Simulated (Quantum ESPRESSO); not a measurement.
# The O K edge of HfO₂

HfO₂ in the cubic space group Fm3̄m; a = 5.115 Å. Nearest to the absorbing atom are four Hf at 2.21 Å and six O at 2.56 Å. Quantum ESPRESSO's XSpectra gave the spectrum, with PBE and dipole transitions into the empty bands. One of the 18 atoms of the repeated cell carries a full core hole. The lines are broadened by a Lorentzian of 0.4 eV half width that widens to 1.75 eV at 25 eV.

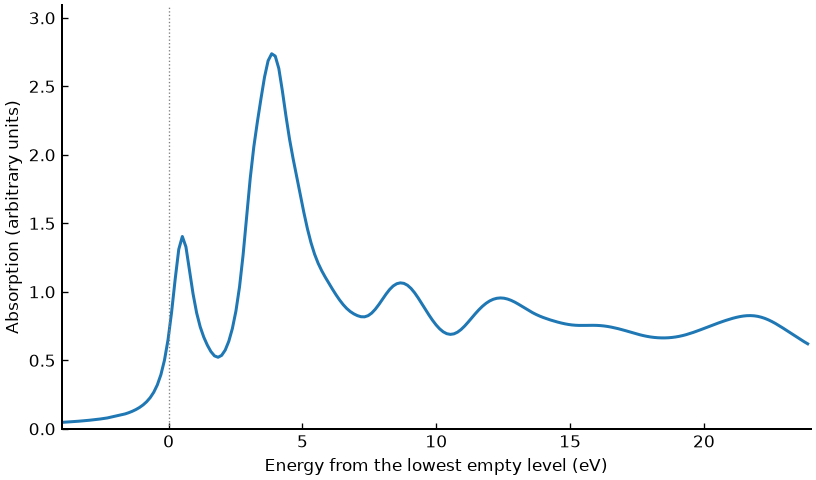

## Read from the plot

1. Which states does this edge probe?
2. At what energy does the curve first reach half of its greatest height?
3. At what energy does the absorption peak in the range shown?

## Answers

1. Since the electron starts in a 1s level, only empty states of p character at the O atom show.
2. At about 0.5 eV.
3. 3.9 eV above the lowest empty level.

With holes 6.3 Å apart the shape may not be converged with the size of the cell. Pure HfO₂ takes this form only at high temperature.

Values given without a source come from calculations.

What the underlying runs cost (PBE, HfO2, cutoff 50 Ry), all on 4 MPI ranks of Arm Neoverse V2, shared host:

| program | run | atoms | k-mesh | core hole | wall time |
| --- | --- | --- | --- | --- | --- |
| Quantum ESPRESSO's pw.x | SCF | 3 | 9×9×9 | – | 6.2 s |
| Quantum ESPRESSO's pw.x | SCF | 18 | 3×4×4 | FCH | 2.3 min |
| Quantum ESPRESSO's xspectra.x | absorption spectrum | 18 | 4×5×5 | FCH | 5.4 min |

Each time is that of one step. Some steps read the files of earlier runs, which need not all be listed here.

[This study's Quantum ESPRESSO runs used version 7.5.]
